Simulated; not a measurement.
Run report: MnCu₂Cl₄, single-point calculation

- system: MnCu₂Cl₄ (Amm2, 7 atoms in the cell)
- method: DFT r2SCAN, scalar-relativistic, plane waves, PAW, spin-polarised

The structure derives from a Materials Project entry. Figures and captions count atoms from 1; the log counts them from 0 in places.

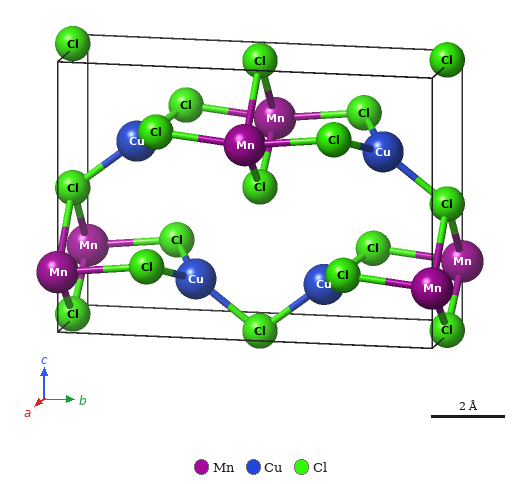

*The input geometry (ball-and-stick view of the cell 2 times as large as that of the calculation, set on its symmetry axes, seen slightly off an axis). An atom can appear more than once, as a periodic image.*

Near neighbours in the periodic cell (some may lie outside the picture): Mn has 6 Cl at 2.47 to 2.76 Å; Cu has 3 Cl at 2.25 to 2.27 Å; Cl has 2 Cu at 2.25 Å and 1 Mn at 2.51 Å; Cl has 2 Cu at 2.27 Å and 2 Mn at 2.76 Å; Cl has 2 Mn at 2.47 Å.

## Input file
```yaml
crystal:
  lattice:
    - [3.847131, 0.0, 0.0]
    - [0.0, 5.255551, 3.778124]
    - [0.0, -5.255551, 3.778124]
  atoms:
    - { symbol: Mn, position: [0.0, 0.222026, 0.222026], spin: 4.0 }
    - { symbol: Cu, position: [0.5, 0.495789, 0.838179] }
    - { symbol: Cu, position: [0.5, 0.838179, 0.495789] }
    - { symbol: Cl, position: [0.0, 0.493603, 0.018388] }
    - { symbol: Cl, position: [0.5, 0.484485, 0.484485] }
    - { symbol: Cl, position: [0.5, 0.01753, 0.01753] }
    - { symbol: Cl, position: [0.0, 0.018388, 0.493603] }
magnetization:
  spin_polarized: true
basis:
  ecutwfc: 500
  fft_grid_basis: typed
kpoints:
  mp_grid: { grid: [8, 4, 4] }
hamiltonian:
  xc: r2scan
  pseudopotentials: { kind: paw }
scf:
  occupations: { method: gaussian, width: 0.05 }
output:
  forces: true
  stress: true
  eigenvalues: true
  bader: true
  write_density: true
  volumetric_format: npy
  populations: true
  elf: true
```

Hardware: 2 threads of Arm Neoverse V2, 112 GiB of memory available, shared host.

Run as:
```bash
dft run input.yaml --threads 2 --pin off --max-ram 4096MiB --backend cpu --events-out ev --progress --plain --runs-dir out
```

## Output
```
Engine: dft, aarch64-unknown-linux-gnu
Pseudopotentials: kind: paw
Pseudopotential: Mn, paw, valence charge 15, recommended cutoff 500 eV (meta_gga), Mn.paw
Pseudopotential: Cu, paw, valence charge 19, recommended cutoff 500 eV (meta_gga), Cu.paw
Pseudopotential: Cl, paw, valence charge 7, recommended cutoff 500 eV (meta_gga), Cl.paw
Functional definition: r2SCAN
  parameter k0 = 0.174
  parameter k1 = 0.065
  parameter a1 = 4.9479
  exchange = r2scan_x(k0 = k0, k1 = k1, a1 = a1)
  correlation = r2scan_c
Crystal: 7 atoms, lattice volume = 152.778 Å³
Basis set: ecut = 500 eV, 3885 PW (Γ), exchange–correlation on 120×192×192 points (64 copies of the dense FFT grid, shifted against one another)
Bands: 51, of which v1, the nominal top of the filled ones, is band 41 counted from 1 (40 counted from 0)
Symmetry: 4 space group operations
Space group: Amm2 (ITA 38), of the structure as read, at distance tolerance 5.3e-5 Å
Magnetic group: BNS 38.187 (UNI 285), of the structure as read, at distance tolerance 5.3e-5 Å
k-points: 35 of 128 (time reversal used)
Non-local potential: Mn, projectors of the file, l = 0: 3, l = 1: 2, l = 2: 3, l = 3: 1
Non-local potential: Cu, projectors of the file, l = 0: 3, l = 1: 2, l = 2: 3, l = 3: 1
Non-local potential: Cl, projectors of the file, l = 0: 2, l = 1: 2, l = 2: 2
PAW form: soft (Blöchl's): semilocal exchange-correlation on the pseudo side does not see the compensation charge
PAW frozen core: Mn, regenerated for the run's functional (the file was generated under x = pbe(κ = 0.804, μ = 0.2195149727645171), c = pbe(β = 0.06672455060314922))
PAW frozen core: Cu, regenerated for the run's functional (the file was generated under x = pbe(κ = 0.804, μ = 0.2195149727645171), c = pbe(β = 0.06672455060314922))
PAW frozen core: Cl, regenerated for the run's functional (the file was generated under x = pbe(κ = 0.804, μ = 0.2195149727645171), c = pbe(β = 0.06672455060314922))
PAW one-centre angular grid: Mn, 590 points (default); XC on 160 Gauss nodes
PAW one-centre angular grid: Cu, 590 points (default); XC on 160 Gauss nodes
PAW one-centre angular grid: Cl, 302 points (default); XC on 160 Gauss nodes
Initial density: superposition of atomic densities (chi_scale 0.1, normalization cell, long waves kept (reshape's long-wave potential 0.05 eV rms))
Starting moments: Σ|m| = 4 μB on 1 of 7 sites
Initial wavefunctions: pseudopotential atomic-orbital guess
Functional: x = r2scan, c = r2scan; τ floored in thin density (d = 2e-4 eV/Å³)
SCF iter   1: F=—  HF=-21511.298258 eV  |F-HF|=—  |Δ(HF+E_count)|=         —  Δρ=8.31e-2 (↑8.31e-2 ↓4.72e-2)  dr2=2.28e1  dr2_τ=4.36e-2  dr2_m=1.01e0  M=5.000 μB ∫|m|=5.000 μB  β_m=1.00  ethr=3.10e-3  ⟨swp⟩=7.7  Hψ=14341  notcnv=0  defer=3
Mixer restart at iter 1: flushing history
preconditioner: auto → Resta (q_TF=auto, 2.454 Å⁻¹)  ε∞=6.1  [insulator: Δε(μ)=0.487 eV  Ē_g=10.078 eV  σ=0.050 eV  W_gap=1.00  n_scr=36 (ndim 8)  ℏωp=22.7 eV  f_vac=0.058  D(μ)=0.00/eV (n_scr^D=0)  ε∞_Penn≈6.1]
spin=Collinear: Resta preconditioning applied to the charge; magnetization (m = ρ↑ − ρ↓) channel mixes plain (no charge-response kernel on spin).
SCF iter   2: F=—  HF=-21507.447473 eV  |F-HF|=—  |Δ(HF+E_count)|=    3.85e0  Δρ=2.37e-2 (↑2.37e-2 ↓1.99e-2)  dr2=3.83e0  dr2_τ=4.83e-2  dr2_m=1.56e-2  M=5.000 μB ∫|m|=5.014 μB  β_m=1.00  ethr=3.10e-3  ⟨swp⟩=3.0  Hψ=7610  notcnv=0  defer=373  κ⁻¹=1.0e0(r=1)
SCF iter   3: F=—  HF=-21507.101819 eV  |F-HF|=—  |Δ(HF+E_count)|=   3.46e-1  Δρ=8.27e-3 (↑8.27e-3 ↓8.16e-3)  dr2=4.51e-1  dr2_τ=2.00e-3  dr2_m=6.82e-3  M=5.000 μB ∫|m|=5.023 μB  β_m=1.00  ethr=3.10e-3  ⟨swp⟩=3.2  Hψ=7398  notcnv=0  defer=347  κ⁻¹=3.9e-2(r=2)
SCF iter   4: F=—  HF=-21507.231199 eV  |F-HF|=—  |Δ(HF+E_count)|=   1.29e-1  Δρ=5.74e-3 (↑5.20e-3 ↓5.74e-3)  dr2=1.21e-1  dr2_τ=1.86e-3  dr2_m=8.02e-4  M=5.000 μB ∫|m|=5.019 μB  β_m=1.00  ethr=5.57e-4  ⟨swp⟩=2.5  Hψ=6826  notcnv=0  defer=347  κ⁻¹=4.3e-3(r=3)
SCF iter   5: F=—  HF=-21507.307695 eV  |F-HF|=—  |Δ(HF+E_count)|=         —  Δρ=3.32e-3 (↑2.90e-3 ↓3.32e-3)  dr2=3.56e-2  dr2_τ=3.41e-4  dr2_m=9.10e-4  M=5.000 μB ∫|m|=5.016 μB  β_m=1.00  ethr=1.49e-4  ⟨swp⟩=2.3  Hψ=7004  notcnv=0  defer=337
Mixer restart at iter 5: flushing history
SCF iter   6: F=—  HF=-21507.341978 eV  |F-HF|=—  |Δ(HF+E_count)|=   3.43e-2  Δρ=2.69e-3 (↑2.56e-3 ↓2.69e-3)  dr2=2.50e-2  dr2_τ=1.77e-4  dr2_m=5.68e-5  M=5.000 μB ∫|m|=5.015 μB  β_m=1.00  ethr=4.40e-5  ⟨swp⟩=1.5  Hψ=3770  notcnv=0  defer=337  κ⁻¹=1.0e0(r=1)
SCF iter   7: F=—  HF=-21507.385953 eV  |F-HF|=—  |Δ(HF+E_count)|=   4.40e-2  Δρ=1.26e-3 (↑1.25e-3 ↓1.26e-3)  dr2=7.80e-3  dr2_τ=5.32e-5  dr2_m=1.41e-5  M=5.000 μB ∫|m|=5.015 μB  β_m=1.00  ethr=3.09e-5  ⟨swp⟩=2.0  Hψ=6031  notcnv=0  defer=337  κ⁻¹=1.3e-1(r=2)
SCF iter   8: F=—  HF=-21507.392050 eV  |F-HF|=—  |Δ(HF+E_count)|=   6.10e-3  Δρ=5.23e-4 (↑5.15e-4 ↓5.23e-4)  dr2=1.99e-3  dr2_τ=6.44e-6  dr2_m=9.60e-7  M=5.000 μB ∫|m|=5.014 μB  β_m=1.00  ethr=9.63e-6  ⟨swp⟩=2.0  Hψ=6076  notcnv=0  defer=337  κ⁻¹=2.8e-2(r=3)
SCF iter   9: F=—  HF=-21507.391574 eV  |F-HF|=—  |Δ(HF+E_count)|=   4.76e-4  Δρ=3.33e-4 (↑3.33e-4 ↓3.17e-4)  dr2=3.22e-4  dr2_τ=3.40e-6  dr2_m=2.23e-6  M=5.000 μB ∫|m|=5.014 μB  β_m=1.00  ethr=2.46e-6  ⟨swp⟩=2.0  Hψ=5425  notcnv=0  defer=337  κ⁻¹=9.4e-3(r=4)
SCF iter  10: F=—  HF=-21507.391998 eV  |F-HF|=—  |Δ(HF+E_count)|=   4.23e-4  Δρ=2.39e-4 (↑2.30e-4 ↓2.39e-4)  dr2=2.11e-4  dr2_τ=1.79e-6  dr2_m=2.02e-7  M=5.000 μB ∫|m|=5.014 μB  β_m=1.00  ethr=3.98e-7  ⟨swp⟩=2.4  Hψ=5720  notcnv=0  defer=337  κ⁻¹=6.7e-4(r=5)
SCF iter  11: F=—  HF=-21507.392338 eV  |F-HF|=—  |Δ(HF+E_count)|=   3.40e-4  Δρ=5.80e-5 (↑5.11e-5 ↓5.80e-5)  dr2=1.70e-5  dr2_τ=1.03e-7  dr2_m=6.35e-7  M=5.000 μB ∫|m|=5.014 μB  β_m=1.00  ethr=2.60e-7  ⟨swp⟩=2.0  Hψ=5282  notcnv=0  defer=337  κ⁻¹=1.0e-4(r=6)
SCF iter  12: F=—  HF=-21507.392351 eV  |F-HF|=—  |Δ(HF+E_count)|=   1.31e-5  Δρ=2.84e-5 (↑2.78e-5 ↓2.84e-5)  dr2=6.93e-6  dr2_τ=3.23e-8  dr2_m=2.10e-8  M=5.000 μB ∫|m|=5.014 μB  β_m=1.00  ethr=2.10e-8  ⟨swp⟩=2.1  Hψ=4983  notcnv=0  defer=337  κ⁻¹=4.6e-5(r=7)
SCF iter  13: F=—  HF=-21507.392355 eV  |F-HF|=—  |Δ(HF+E_count)|=   4.28e-6  Δρ=2.27e-5 (↑1.99e-5 ↓2.27e-5)  dr2=2.27e-6  dr2_τ=7.48e-9  dr2_m=7.32e-8  M=5.000 μB ∫|m|=5.014 μB  β_m=1.00  ethr=8.55e-9  ⟨swp⟩=2.0  Hψ=6265  notcnv=0  defer=337  κ⁻¹=7.3e-6(r=8)
SCF iter  14: F=—  HF=-21507.392356 eV  |F-HF|=—  |Δ(HF+E_count)|=   6.80e-7  Δρ=2.16e-5 (↑2.11e-5 ↓2.16e-5)  dr2=1.84e-6  dr2_τ=4.21e-9  dr2_m=4.13e-9  M=5.000 μB ∫|m|=5.014 μB  β_m=1.00  ethr=2.80e-9  ⟨swp⟩=2.4  Hψ=5697  notcnv=0  defer=337  κ⁻¹=8.0e-6(r=8)
SCF iter  15: F=—  HF=-21507.392356 eV  |F-HF|=—  |Δ(HF+E_count)|=   2.31e-7  Δρ=7.63e-6 (↑7.47e-6 ↓7.63e-6)  dr2=2.75e-7  dr2_τ=1.36e-9  dr2_m=2.35e-9  M=5.000 μB ∫|m|=5.014 μB  β_m=1.00  ethr=2.28e-9  ⟨swp⟩=1.0  Hψ=3570  notcnv=0  defer=337  κ⁻¹=5.3e-6(r=8)
SCF iter  16: F=—  HF=-21507.392356 eV  |F-HF|=—  |Δ(HF+E_count)|=   1.55e-8  Δρ=4.43e-6 (↑3.87e-6 ↓4.43e-6)  dr2=6.72e-8  dr2_τ=2.63e-10  dr2_m=7.97e-10  M=5.000 μB ∫|m|=5.014 μB  β_m=1.00  ethr=3.39e-10  ⟨swp⟩=2.3  Hψ=5955  notcnv=0  defer=337  κ⁻¹=1.6e-6(r=8)
SCF iter  17: F=-21507.392356 eV  HF=-21507.392356 eV  |F-HF|=1.45e-8  |Δ(HF+E_count)|=   1.98e-8  Δρ=1.52e-6 (↑1.50e-6 ↓1.52e-6)  dr2=1.47e-8  dr2_τ=1.03e-10  dr2_m=2.09e-10  M=5.000 μB ∫|m|=5.014 μB  ethr=8.29e-11  ⟨swp⟩=10.4  Hψ=14374  notcnv=0
SCF 1 converged in 17 iterations: F = -21507.392356 eV  dr2 = 1.47e-8
  greatest PAW one-centre occupation: 1.006 electrons in one spin orbital (limit 2), on the Mn atom at site 0 (counted from 0), in its partial waves of l = 1
```

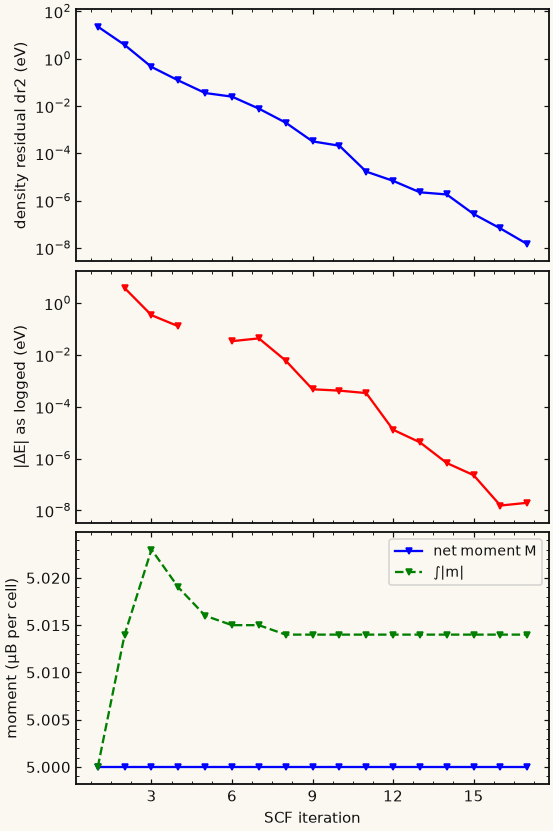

*Convergence of the self-consistent field: density residual dr2, size of the energy change and magnetic moment against the SCF iteration.*

The residual falls at every step. The net moment stays at 5.0 μB per cell.

```
this state was not tested for a lower state beside it, because the mixer in use, unlike msr1, does not test its closes by its own steps (another_mixer; see scf.mixing.algorithm and scf.lower_state_search)
SCF converged after 17 iterations
Magnetization: 5.0000 μB (43.0000 up, 38.0000 down)
Absolute magnetization: 5.0144 μB (∫|ρ↑−ρ↓|, with the PAW one-centre terms)
Spin contamination: 0.0088 ħ² per cell (⟨S²⟩ above its minimum at these occupations)
Per-site moments (μB) at R_I (Å): [(4.406295487137191, 1.0177819382795243), (0.013953667520066094, 0.9289380100036952), (0.01395366752006582, 0.9289380100036952), (0.02634142649581754, 0.9289380100036952), (0.036195508359206714, 0.9351726843323455), (0.07152234612689508, 1.0177819382795243), (0.026341426495817395, 0.9289380100036952)]
Free energy (F): -21507.392356 eV
Harris-Foulkes:  -21507.392356 eV  (|F-HF|=1.45e-8)
Internal energy: -21507.392356 eV  (E = F + TS)
E sigma→0 (E₀):  -21507.392356 eV
Fermi energy:    6.795356 eV
--- Per-component energies (eV) ---
  E_band       = -1573.101413
  E_kinetic    = 1541.015422
  E_local      = -15621.317088  (includes V_loc(G=0)·N_el)
  E_nonlocal   = 1199.229993
  E_hartree    = 6769.913966
  E_xc         = -683.154853
  E_vxc        = -932.630404  (∫ρ·V_xc dr)
  E_paw        = -7375.507553  (= ΣΔE_a)
  E_vpaw       = -1354.489680  (= ΣTr[D̂ρ^β])
  E_aug_tail   = 0.000432  (compensation charges beyond the density's cutoff)
  E_vtau       = 55.261468  (kinetic-family band-sum trace: ∫τ·v_τ [+ j·A + Jᵃ·Aᵃ] dr)
  E_ewald      = -7336.141790
  E_core_change = -1.430886  (= ΣΔE_core)
  E_smearing   = -0.000000  (= −TS)
  E_closure    = -0.000000  (closes the sum)
  Σ components = -21507.392356   (vs F -21507.392356, Δ=0.00e0)
--- Forces (eV/Å), atoms counted from 1 ---
  atom   1  Mn     0.00000000     0.00000000    -0.01491674
  atom   2  Cu    -0.00000000     0.00742745     0.02901020
  atom   3  Cu    -0.00000000    -0.00742745     0.02901020
  atom   4  Cl    -0.00000000     0.06598391     0.00135475
  atom   5  Cl     0.00000000     0.00000000     0.01399640
  atom   6  Cl     0.00000000     0.00000000    -0.05977671
  atom   7  Cl    -0.00000000    -0.06598391     0.00135475
  max |Σ_I F_I| component: 3.29e-5 eV/Å
--- Stress (GPa, compression-positive) ---
       -1.319205       0.000000       0.000000
        0.000000      -1.200321       0.000000
        0.000000       0.000000      -1.254171
  P = ⅓ Tr σ = -1.2579 GPa (-12.579 kbar)
--- Band table (eV; the first three rows and the last of 70) ---
  k-point 0 ↑: bands = ["-108.7227", "-108.7227", "-79.6506", "-64.6279", "-64.6276", "-64.6034", "-64.6033", "-64.5880", "-64.5880", "-47.1682", "-47.1389", "-47.1188", "-11.4619", "-10.8778", "-10.8517", "-10.3179", "-0.8257", "-0.5047", "0.4230", "0.4637", "0.6220", "0.8243", "0.8673", "1.2550", "1.3317", "1.7471", "2.2153", "2.4580", "2.5604", "2.6608", "3.2508", "3.9977", "4.2612", "4.7015", "4.7185", "4.7640", "4.8258", "4.9456", "4.9906", "5.6048", "5.6855", "5.7424", "5.8968", "7.6580", "9.3753", "9.5465", "10.8168", "11.6736", "12.9821", "13.1258", "13.4549"]
  k-point 1 ↑: bands = ["-108.7227", "-108.7227", "-79.6506", "-64.6279", "-64.6276", "-64.6034", "-64.6033", "-64.5880", "-64.5880", "-47.1682", "-47.1389", "-47.1188", "-11.4156", "-10.9172", "-10.8576", "-10.3322", "-0.6749", "-0.3759", "0.3417", "0.6219", "0.6324", "0.8047", "0.8463", "1.1388", "1.2402", "1.8092", "1.9376", "2.4649", "2.5636", "2.6427", "3.1609", "3.9632", "4.2084", "4.7066", "4.7201", "4.7500", "4.8126", "4.9363", "5.0308", "5.5153", "5.6543", "5.6911", "5.9167", "8.2400", "9.6643", "9.7645", "10.9375", "11.8677", "12.4843", "13.1796", "13.2494"]
  k-point 2 ↑: bands = ["-108.7227", "-108.7227", "-79.6506", "-64.6279", "-64.6276", "-64.6034", "-64.6033", "-64.5880", "-64.5880", "-47.1682", "-47.1389", "-47.1188", "-11.3569", "-10.9793", "-10.8536", "-10.3461", "-0.5380", "-0.0911", "0.2109", "0.6491", "0.6917", "0.7603", "0.8476", "1.0481", "1.1845", "1.6142", "1.8668", "2.4409", "2.5702", "2.6292", "3.0772", "3.9616", "4.1501", "4.7102", "4.7271", "4.7523", "4.7844", "4.9222", "5.0666", "5.4269", "5.6443", "5.6448", "5.9317", "9.0786", "9.5474", "10.2780", "10.8539", "11.9839", "12.3607", "12.8042", "13.5403"]
  k-point 34 ↓: bands = ["-108.7033", "-108.7032", "-73.2600", "-64.6123", "-64.6121", "-64.5843", "-64.5841", "-64.5651", "-64.5651", "-40.8002", "-40.7824", "-40.7547", "-11.0636", "-10.7576", "-10.6713", "-10.1100", "-0.7821", "-0.5135", "-0.2571", "0.5101", "0.9791", "1.0617", "1.2402", "1.5957", "1.9393", "2.0393", "2.3984", "2.6078", "4.6161", "4.6927", "4.7192", "4.9056", "4.9586", "4.9602", "5.0371", "5.0900", "5.0972", "5.2125", "7.8270", "7.9780", "8.3344", "8.6362", "9.0594", "9.4827", "10.0509", "10.4514", "11.3455", "11.5077", "13.3503", "13.3961", "14.6591"]
--- Löwdin populations: 7 sites ---
  site symbol       q [e]    m [muB]
     0     Mn     13.7642     4.7054
     1     Cu     18.3865     0.0140
     2     Cu     18.3865     0.0140
     3     Cl      7.5004     0.0417
     4     Cl      7.5017     0.0442
     5     Cl      7.5757     0.1095
     6     Cl      7.5004     0.0417
  spilling = 0.004748 (of n_electrons = 81.000000)
--- Bader charges: 7 sites ---
  site symbol  charge [e]  shift [e]    m [muB]
     0     Mn      1.4219     0.0010     4.6338
     1     Cu      0.6566     0.0021     0.0195
     2     Cu      0.6566     0.0021     0.0195
     3     Cl     -0.6622     0.0012     0.0568
     4     Cl     -0.6845     0.0011     0.0741
     5     Cl     -0.7263     0.0004     0.1395
     6     Cl     -0.6622     0.0012     0.0568
  estimated error of the sums over rays = 3.6e-4 e
```

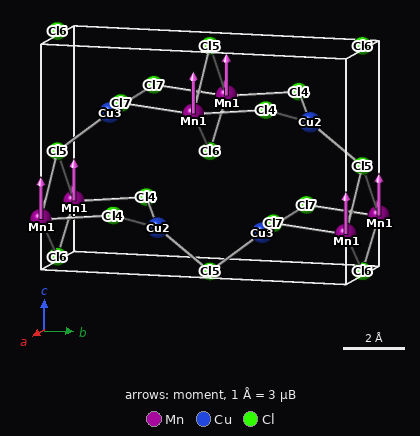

*Magnetic moments of the sites as pink arrows (ball-and-stick view of the cell 2 times as large as that of the calculation, set on its symmetry axes, seen slightly off an axis; atoms are numbered from 1 in the order of the input); small moments hardly show. The run is collinear, so the axis drawn is arbitrary.*

Site moments: Mn1 (4.41 μB); Cl6 (0.07 μB). They are counted near the atoms and needn't add up to the moment of the cell.

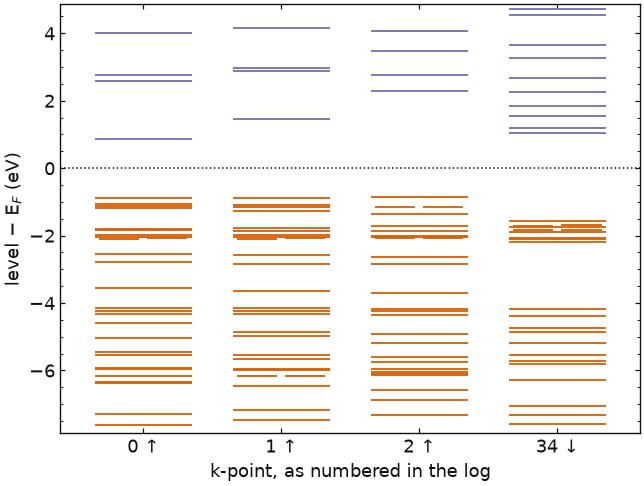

*Kohn–Sham levels near the Fermi level (dotted) at the few k-points that the log prints; levels within 0.02 eV of each other stand side by side.*

Among these points the highest filled and lowest empty levels are 1.73 eV apart, which is the gap on the mesh.

## Key numbers

| quantity | value |
| --- | --- |
| outcome | converged |
| space group (tolerance 0.01 Å) | Amm2 (38) |
| electrons treated | 81 |
| free energy | −21507.3924 eV |
| Fermi energy | 6.795 eV |
| gap on the k-point mesh | 1.73 eV |
| net moment of the cell | 5.00 μB |
| integrated absolute moment | 5.01 μB |
| pressure | −1.26 GPa |
| largest force (length of the vector) | 0.066 eV/Å |
| wall time | 2.2 min (CPU time 4.3 min) |
| peak memory | 0.96 GiB |

## Notes

Warnings of the run: the state was not tested for a lower one. Semilocal DFT without U tends to delocalise the d electrons of such compounds and to underestimate the gap.
